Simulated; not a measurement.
# C₂H₃F₃S: one molecule under many settings, part 2 of 2

Gaussian basis; the settings change from run to run.

**7. PBE/aug-pcseg-2**

Set apart from the defaults: atoms shaken by 0.15 Å, density fitting with def2-universal-jkfit, high accuracy.

Input file in.yaml:

```yaml
crystal:
  periodic: [false, false, false]
  atoms:
    - {symbol: F, position_ang: [0.229929, -1.670054, 0.559054]}
    - {symbol: C, position_ang: [0.844218, -0.600547, -0.248082]}
    - {symbol: F, position_ang: [1.856267, -0.343724, 0.002912]}
    - {symbol: F, position_ang: [0.767433, -1.342186, -1.741121]}
    - {symbol: C, position_ang: [-0.282304, 0.151081, -0.198090]}
    - {symbol: S, position_ang: [-0.188840, 1.090043, 1.397837]}
    - {symbol: H, position_ang: [-1.389187, -0.087517, -0.397282]}
    - {symbol: H, position_ang: [-0.193336, 1.168968, -0.940735]}
    - {symbol: H, position_ang: [-1.232705, 1.925650, 1.070980]}
basis:
  gaussian: {orbitals: aug-pcseg-2, fitting: {mean_field: def2-universal-jkfit}}
hamiltonian: {xc: {name: PBE}}
accuracy: high
```

Command:

```console
$ dft run in.yaml --threads 4 --pin off --events-out ev --progress --plain --max-ram 10444MiB
```

Standard output:

```text
Functional definition: PBE
  name "PBE"
  cite "Perdew, Burke & Ernzerhof, Phys. Rev. Lett. 77, 3865 (1996) doi:10.1103/PhysRevLett.77.3865"
  parent pbe
  parameter kappa = 0.804
  parameter beta = 0.06672455060314922
  exchange = pbe_x(kappa = kappa, mu = beta*pi^2/3)
  correlation = pbe_c(beta = beta)
563 factors; integrals over basis functions are off by at most 1.2e0 eV
mean field evaluation 1: about -21086.1616 eV, gradient 6.6e1 eV
mean field evaluation 2: about -21064.4931 eV, gradient 1.2e2 eV
mean field evaluation 4: about -21094.2996 eV, gradient 1.4e1 eV
mean field evaluation 8: about -21094.6528 eV, gradient 2.1e-1 eV
mean field evaluation 16: about -21094.6523 eV, gradient 1.1e-4 eV
mean field -21094.65228980 eV, -775.2141731814 hartree, gradient 6.5e-8 eV, S^2 0.000000; 0 other end points of the search recorded, 0 dependent functions left out
reference -21094.65229681 eV, -775.2141734389 hartree; 29, 29 occupied and 320, 320 virtual orbitals, 563 factors
Total energy: -21094.65229681 eV, -775.2141734389 hartree
```

Wall time 5.5 s (4 threads of AMD EPYC 7B13, shared host); peak memory 0.62 GiB.

**8. MP2/pcseg-2**

This run has charge -1, multiplicity 2.

Input file in.yaml:

```yaml
crystal:
  periodic: [false, false, false]
  atoms:
    - {symbol: F, position_ang: [0.194558, -1.832421, 0.561913]}
    - {symbol: C, position_ang: [0.579359, -0.853535, -0.261705]}
    - {symbol: F, position_ang: [1.848112, -0.556479, 0.031658]}
    - {symbol: F, position_ang: [0.560562, -1.346913, -1.507889]}
    - {symbol: C, position_ang: [-0.324500, 0.351403, -0.178062]}
    - {symbol: S, position_ang: [-0.326901, 1.039072, 1.498976]}
    - {symbol: H, position_ang: [-1.323903, 0.026084, -0.467034]}
    - {symbol: H, position_ang: [0.044720, 1.082478, -0.897219]}
    - {symbol: H, position_ang: [-1.163506, 2.044112, 1.202260]}
basis:
  gaussian: {orbitals: pcseg-2}
total_charge: -1
magnetization: {spin_polarized: true, initial_magnetization: 1}
hamiltonian: {xc: {name: HF}}
correlation: {method: mp2}
output: {forces: true}
```

Same command.

Standard output, cut to the lines that bear on the results:

```text
Functional definition: HF
  name "HF"
  cite "Fock, Z. Phys. 61, 126 (1930) doi:10.1007/BF01340294"
  parent pbe
[...]
1374 factors; integrals over basis functions are off by at most 7.4e-4 eV
[...]
a density is far from that of the atoms, so the factors are made again for it
1408 factors; integrals over basis functions are off by at most 7.2e-4 eV
[...]
mean field -21045.74956923 eV, -773.4170313477 hartree, gradient 2.9e-6 eV, S^2 0.753306; 6 other end points of the search recorded, 0 dependent functions left out
10 core orbitals not correlated: weight in the atoms' cores, before any rotation towards them, 1.000 or more for the frozen orbitals, at most 0.000 for the correlated occupied ones
reference -21045.74956923 eV, -773.4170313477 hartree; 20, 19 occupied and 196, 197 virtual orbitals, 1408 factors
second order -33.66759728 eV of doubles, -0.00000000 eV of singles
[...]
Total energy: -21079.41716651 eV, -774.6542927271 hartree
Atom 0 at     0.194558    -1.832421     0.561913 Å, force     0.049512    -0.648238     0.083344 eV/Å
Atom 1 at     0.579359    -0.853535    -0.261705 Å, force    -0.856600     1.295030     0.455987 eV/Å
Atom 2 at     1.848112    -0.556479     0.031658 Å, force     0.603243    -0.205842    -0.093052 eV/Å
Atom 3 at     0.560562    -1.346913    -1.507889 Å, force     0.180440    -0.414615    -0.434839 eV/Å
Atom 4 at    -0.324500     0.351403    -0.178062 Å, force     0.227924    -0.094499     0.549970 eV/Å
Atom 5 at    -0.326901     1.039072     1.498976 Å, force     1.199753    -1.359357     0.647034 eV/Å
Atom 6 at    -1.323903     0.026084    -0.467034 Å, force    -0.275840     0.079955    -0.117170 eV/Å
Atom 7 at     0.044720     1.082478    -0.897219 Å, force    -0.061503     0.265757    -0.199799 eV/Å
Atom 8 at    -1.163506     2.044112     1.202260 Å, force    -1.066929     1.081808    -0.891475 eV/Å
Dipole moment:     0.736926    -1.013163    -0.086952 e Å
```

It took 28 s on 4 threads of AMD EPYC 7B13, shared host; peak memory 1 GiB.

Largest force 1.925 eV/Å, ⟨S²⟩ 0.753.

**9. r2SCAN0/def2-TZVPP**

Options: D3(BJ) with three-body dispersion, the search for lower states set to full.

in.yaml, as its differences from that of step 8:

```diff
@@ -13,7 +13,5 @@
 basis:
-  gaussian: {orbitals: pcseg-2}
-total_charge: -1
-magnetization: {spin_polarized: true, initial_magnetization: 1}
-hamiltonian: {xc: {name: HF}}
-correlation: {method: mp2}
+  gaussian: {orbitals: def2-TZVPP}
+hamiltonian: {xc: {name: r2SCAN0}, dispersion: d3bjatm}
+scf: {lower_state_search: full}
 output: {forces: true}
```

Launched as before.

Standard output, cut to the lines that bear on the results:

```text
Functional definition: r2SCAN0
  name "r2SCAN0"
  cite "Bursch, Neugebauer, Ehlert & Grimme, J. Chem. Phys. 156, 134105 (2022) doi:10.1063/5.0086040"
  cite "Furness, Kaplan, Ning, Perdew & Sun, J. Phys. Chem. Lett. 11, 8208 (2020) doi:10.1021/acs.jpclett.0c02405"
  cite "Furness, Kaplan, Ning, Perdew & Sun, J. Phys. Chem. Lett. 11, 9248 (2020) doi:10.1021/acs.jpclett.0c03077"
  parent r2scan
[...]
1320 factors; their error is unknown
[...]
mean field -21107.36918747 eV, -775.6815105510 hartree, gradient 4.9e-5 eV, S^2 0.000000; 0 other end points of the search recorded, 0 dependent functions left out
[...]
reference -21107.36919420 eV, -775.6815107981 hartree; 29, 29 occupied and 210, 210 virtual orbitals, 1320 factors
Total energy: -21107.42280882 eV, -775.6834810991 hartree
Atom 0 at     0.194558    -1.832421     0.561913 Å, force     0.112047     0.230598    -0.205905 eV/Å
Atom 1 at     0.579359    -0.853535    -0.261705 Å, force     0.055341    -0.072268    -0.000608 eV/Å
Atom 2 at     1.848112    -0.556479     0.031658 Å, force    -0.308354    -0.091839    -0.071881 eV/Å
Atom 3 at     0.560562    -1.346913    -1.507889 Å, force     0.019303     0.104058     0.311827 eV/Å
Atom 4 at    -0.324500     0.351403    -0.178062 Å, force    -0.020437    -0.024109    -0.124845 eV/Å
Atom 5 at    -0.326901     1.039072     1.498976 Å, force    -0.091372     0.075395    -0.115518 eV/Å
Atom 6 at    -1.323903     0.026084    -0.467034 Å, force     0.175341     0.042019     0.046423 eV/Å
Atom 7 at     0.044720     1.082478    -0.897219 Å, force    -0.052239    -0.133742     0.117816 eV/Å
Atom 8 at    -1.163506     2.044112     1.202260 Å, force     0.110369    -0.130112     0.042690 eV/Å
Dipole moment:    -0.362329     0.390124    -0.210248 e Å
```

Wall time 4.7 s (4 threads of AMD EPYC 7B13, shared host); peak memory 0.71 GiB.

Largest force 0.330 eV/Å, dipole 2.75 D.

**10. wB97/aug-pcseg-2**

in.yaml, as its differences from that of step 9:

```diff
@@ -13,5 +13,4 @@
 basis:
-  gaussian: {orbitals: def2-TZVPP}
-hamiltonian: {xc: {name: r2SCAN0}, dispersion: d3bjatm}
-scf: {lower_state_search: full}
+  gaussian: {orbitals: aug-pcseg-2}
+hamiltonian: {xc: {name: wB97}}
 output: {forces: true}
```

The command is unchanged.

Standard output, cut to the lines that bear on the results:

```text
Functional definition: wB97
  name "wB97"
  cite "Chai & Head-Gordon, J. Chem. Phys. 128, 084106 (2008) doi:10.1063/1.2834918"
  cite "Becke, J. Chem. Phys. 107, 8554 (1997) doi:10.1063/1.475007"
[...]
  # The coefficients of nought are those of the uniform gas.
[...]
      + integral(e_c_pw_opposite_spin*poly(b97_u_opposite, 1, cos1, cos2, cos3, cos4))
1506 factors; their error is unknown
752 factors; integrals over basis functions are off by at most 3.2e-5 eV
[...]
mean field -21112.52873596 eV, -775.8711204606 hartree, gradient 6.7e-5 eV, S^2 0.000000; 0 other end points of the search recorded, 0 dependent functions left out
[...]
reference -21112.52871647 eV, -775.8711197442 hartree; 29, 29 occupied and 320, 320 virtual orbitals, 1506 factors
Total energy: -21112.52871647 eV, -775.8711197442 hartree
Atom 0 at     0.194558    -1.832421     0.561913 Å, force    -0.127816    -0.324348     0.278756 eV/Å
Atom 1 at     0.579359    -0.853535    -0.261705 Å, force    -0.200385     0.259343     0.000683 eV/Å
Atom 2 at     1.848112    -0.556479     0.031658 Å, force     0.422087     0.101635     0.102007 eV/Å
Atom 3 at     0.560562    -1.346913    -1.507889 Å, force    -0.000388    -0.165888    -0.399744 eV/Å
Atom 4 at    -0.324500     0.351403    -0.178062 Å, force    -0.114504     0.191629     0.107343 eV/Å
Atom 5 at    -0.326901     1.039072     1.498976 Å, force    -0.119525     0.087028    -0.177000 eV/Å
Atom 6 at    -1.323903     0.026084    -0.467034 Å, force     0.035099     0.006424     0.008315 eV/Å
Atom 7 at     0.044720     1.082478    -0.897219 Å, force    -0.008490    -0.027400     0.021145 eV/Å
Atom 8 at    -1.163506     2.044112     1.202260 Å, force     0.113923    -0.128423     0.058494 eV/Å
Dipole moment:    -0.358836     0.387690    -0.204725 e Å
```

Run time: 13 s. Hardware: 4 threads of AMD EPYC 7B13, shared host; peak memory 1.2 GiB.

Largest force 0.446 eV/Å, dipole 2.72 D.

**11. The runs in one table**

| level | charge | multiplicity | geometry | functions | energy (eV) | time |
| --- | --- | --- | --- | --- | --- | --- |
| HSE06/def2-mTZVP | 0 | 3 | relaxed | 126 | -21127.346 | 4.6 s |
| wB97M-V/6-31++G** | 0 | 1 | shaken | 136 | -21090.140 | 7 s |
| wB97X/cc-pVTZ-DK | 0 | 1 | relaxed | 226 | -21148.969 | 41 s |
| PBE/aug-pcseg-2 | 0 | 3 | shaken | 349 | -21089.453 | 57 s |
| r2SCAN50/6-31G* | 1 | 2 | relaxed | 100 | -21090.743 | 3 s |
| PBE/aug-pcseg-2 | 0 | 1 | shaken | 349 | -21094.652 | 5.5 s |
| MP2/pcseg-2 | -1 | 2 | relaxed | 226 | -21079.417 | 28 s |
| r2SCAN0/def2-TZVPP | 0 | 1 | relaxed | 239 | -21107.423 | 4.7 s |
| wB97/aug-pcseg-2 | 0 | 1 | relaxed | 349 | -21112.529 | 13 s |

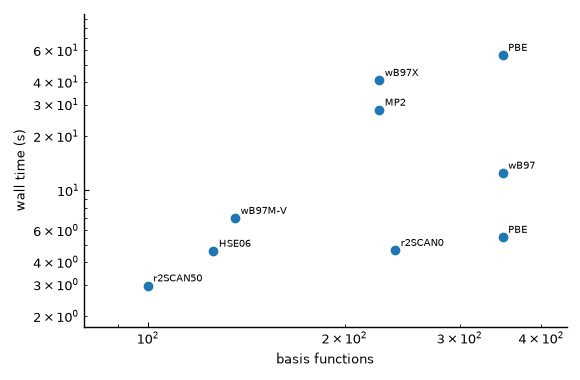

Wall time against the number of basis functions (shared host).

**12. What came out**

The summary covers parts 1 to 2.

```
                                         quantity                  value
                                             runs                      9
                                         quickest   r2SCAN50/6-31G*, 3 s
                                          slowest  PBE/aug-pcseg-2, 57 s
spread of total energies, same state and geometry                41.5 eV
                  dipole, same state and geometry         2.68 to 2.75 D
```

**Reading.** Run time spans a factor of 19, from r2SCAN50/6-31G* to PBE/aug-pcseg-2. The jobs differ in tasks and options as well as level. Total energies at one charge and spin differ by 42 eV between levels, so only differences within one level mean anything. Some of these runs are scalar-relativistic and others not, which shifts the totals of all-electron atoms past neon by eV; core potentials, where a basis has them, take the core out of the total altogether. At the PBE0-D4/def2-TZVP geometry and in the same state, runs without warnings or point charges leave forces up to 0.45 eV/Å (wB97/aug-pcseg-2). At that geometry and state the dipole changes by 3 % between the lowest and highest value.
